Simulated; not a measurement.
# MgO (Fm-3m): band gap by G0W0 on HSE06

Aim: the quasiparticle gap of MgO (Fm-3m), starting from HSE06.

Method: HSE06, then G0W0 on it, plane waves, PAW.

**The experiments to reproduce.**

- Gap 7.83 eV: literature experimental gap; bulk crystal (quoted in “Electronic structure of alkaline earth and post-transition metal oxides”, 2009, arxiv:0908.1581).

This is a report of a sequence of runs, with most program output left out.

In doubt: masses and optical values from hybrid runs of this build are listed as unsure (step 3), which bears on the screening that GW takes from such a start.

### 1. The starting structure

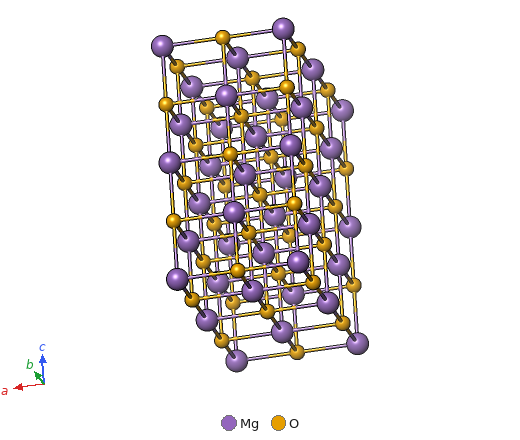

The cell as given, from a free direction (magnesium purple, oxygen orange). 1×2×2 cells are drawn. This picture shows the conventional cell, with its axes. Some periodic images of atoms are drawn too.

The cell and positions are those that the Materials Project relaxed with its own functionals (PBE, PBE+U or r2SCAN), kept fixed.

### 2. The starting point: HSE06

The screened hybrid is the usual rung above semilocal functionals: a quarter of exact exchange, cut off beyond a few ångström.

This step: DFT, HSE06, plane waves, PAW; PAW set soft_1.

Contents of input.yaml:

```yaml
crystal:
  lattice:
    - [0.0, 2.0970013927, 2.0970013927]
    - [2.0970013927, 0.0, 2.0970013927]
    - [2.0970013927, 2.0970013927, 0.0]
  atoms:
    - { symbol: Mg, position: [0.0, 0.0, 0.0] }
    - { symbol: O, position: [0.5, 0.5, 0.5] }
kpoints:
  mp_grid: { grid: [6, 6, 6] }
  band_path:
    path:
      - [0.0, 0.0, 0.0]
      - [0.5, 0.0, 0.5]
      - [0.625, 0.25, 0.625]
      - [0.375, 0.375, 0.75]
      - [0.5, 0.5, 0.5]
      - [0.5, 0.25, 0.75]
    npoints: 1
hamiltonian:
  xc: hse06
  pseudopotentials: { kind: paw, paw: { folder: soft_1 } }
scf:
  occupations: { method: fixed }
  n_extra_bands: 4
output:
  eigenvalues: true
```

Launch:

```sh
$ dft run input.yaml --threads 4 --pin off --max-ram 138240MiB --backend cuda --events-out ev --progress --plain --runs-dir out --devices 1 --max-vram 26GiB
```

Run time: 8.2 s. Hardware: 1 × NVIDIA H100 80GB HBM3 (shared by 3 runs) with 4 threads of AMD EPYC 7R13 (Zen 3), shared host; peak memory 0.99 GiB; 9.6 s of CPU time.

This step gave:

```
gap                     : 6.625 eV
valence top at          : Γ
conduction bottom at    : Γ
least direct gap        : 6.625 eV
exact-exchange fraction : 0.25
```

The gap is direct, at Γ.

### 3. G0W0 on the 8×8×8 mesh

Now the one-shot GW correction: screening in the RPA, then the self-energy of the levels asked for. This step takes PAW set soft_1 files.

This step: G0W0 on HSE06, plane waves, PAW; PAW set soft_1.

input.yaml, the sections that differ from step 2:

```yaml
kpoints:
  mp_grid: { grid: [8, 8, 8] }
scf:
  occupations: { method: fixed }
gw:
  n_empty_bands: 146
  ecut_chi: 230.0
  qp_bands: [v2, c2]
  qp_kpoints: band_edges
  screening: { model: contour_deformation }
# crystal, hamiltonian: as in step 2
# output: removed
```

Run time: 27 s. Hardware: 1 × NVIDIA H100 80GB HBM3 (shared by 3 runs) with 4 threads; peak memory 1.3 GiB.

This step gave:

* bands summed: 154
* RPA ε∞ on this mesh (eigenvalues): 2.622, 2.622, 2.622
* plane waves in the screening matrix: 137
* q-points in the mesh: 512
* G0W0 gap on the mesh: 8.272 eV
* k of the valence top: 0, 0, 0
* k of the conduction bottom: 0, 0, 0
* starting gap on the mesh: 6.624 eV
* Z at the valence top: 0.8188
* Z at the conduction bottom: 0.8686
* least direct G0W0 gap on the computed points: 8.272 eV

The gap on the mesh goes from 6.62 eV to 8.27 eV, a correction of +1.65 eV. Between the two edge states, bare exchange in place of the xc potential would open the gap by 8.76 eV, and correlation takes back 7.11 eV.

Limits: finite bands, cutoff and mesh. v1 is the top filled band, c1 the lowest empty one. Levels before and after the correction, in eV, zero at the valence-band top of each column:

```csv
,conduction bottom,valence top
HSE06,6.62,0.00
G0W0,8.27,0.00
```

```csv
,level,occupation,energy (eV)
HSE06,Γ v2-v1,2,0.000
HSE06,Γ c1,0,6.624
HSE06,Γ c2,0,17.854
G0W0,Γ v2-v1,2,0.000
G0W0,Γ c1,0,8.272
G0W0,Γ c2,0,19.379
```

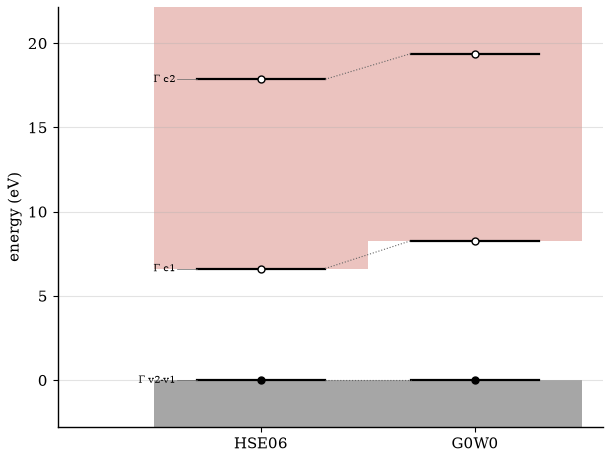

Levels before and after the correction. Shaded: valence and conduction bands. Filled marks are occupied levels, open marks empty ones.

Mean over the mesh in bins of 0.25 1/Å. Static inverse dielectric function, diagonal against length of q+G:

```csv
length of q+G (Å⁻¹),"static inverse dielectric function, diagonal"
0.35,0.398
0.80,0.456
1.51,0.583
1.99,0.666
2.50,0.745
3.26,0.835
3.76,0.874
4.25,0.902
4.75,0.925
5.50,0.951
6.01,0.963
6.50,0.973
7.25,0.983
7.70,0.988
```

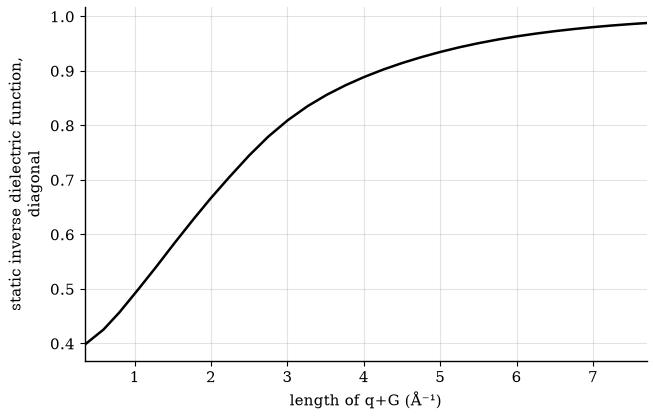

Static inverse dielectric function, diagonal against length of q+G.

The parts of the quasiparticle energy at the two band edges (eV; QP = start + Σx + Σc − Vxc):

```csv
run,edge,start,Σx,Σc,Vxc,Z,QP
G0W0,valence top,6.96,-26.47,3.51,-22.17,0.82,6.16
G0W0,conduction bottom,13.58,-9.71,-3.60,-14.17,0.87,14.44
```

For a hybrid start, Vxc holds its share of exact exchange.

### 4. Outcome

```json
{"HSE06 gap": "6.63 eV, direct", "G0W0 gap on the mesh": "8.27 eV, from k = Γ to k = Γ", "GW settings": "8×8×8 mesh, 146 empty bands, screening to 230 eV, PAW set soft_1 files", "known limits": "not at the basis limit"}
```

**Reading.** G0W0 changes the gap by +1.65 eV, from 6.62 eV to 8.27 eV on the mesh: the valence edge shifts by −0.79 eV and the conduction edge by +0.85 eV on the run's own scale. Z is 0.82 and 0.87 at the edges, as usual for well-defined quasiparticles. The GW step took 27 s, about 3.3 times the 8.2 s of the HSE06 step. Bands and cutoff are finite, so the gap is not at the basis limit. The miss can reach some tenths of an eV and take either sign; the mesh is an error of its own. Against experiment, by G0W0@HSE06: the gap of 8.27 eV lies +0.44 eV from the measured 7.83 eV (kind not stated, quoted 2009). The calculation has static nuclei and no excitons; a measured gap holds zero-point and thermal motion, which mostly lowers it.

[Paths, hosts, dates, memory and timing lines, banners, echoed tables and standing remarks are left out of the program output.]

[Logs are printed without paths, hosts, clocks, repeated set-up lines and the standing remarks that a program may print on its own settings, such as how far it seeks lower states.]

[Runs of the session that timed out or met a known fault of the program may be left out.]

[Cells called generated may have been cut or substituted from an entry of the Crystallography Open Database or the Materials Project.]

[Hosts, paths, dates, database ids (printed as entryN), source tags and the programs' standing remarks are cut or masked in the printed files.]
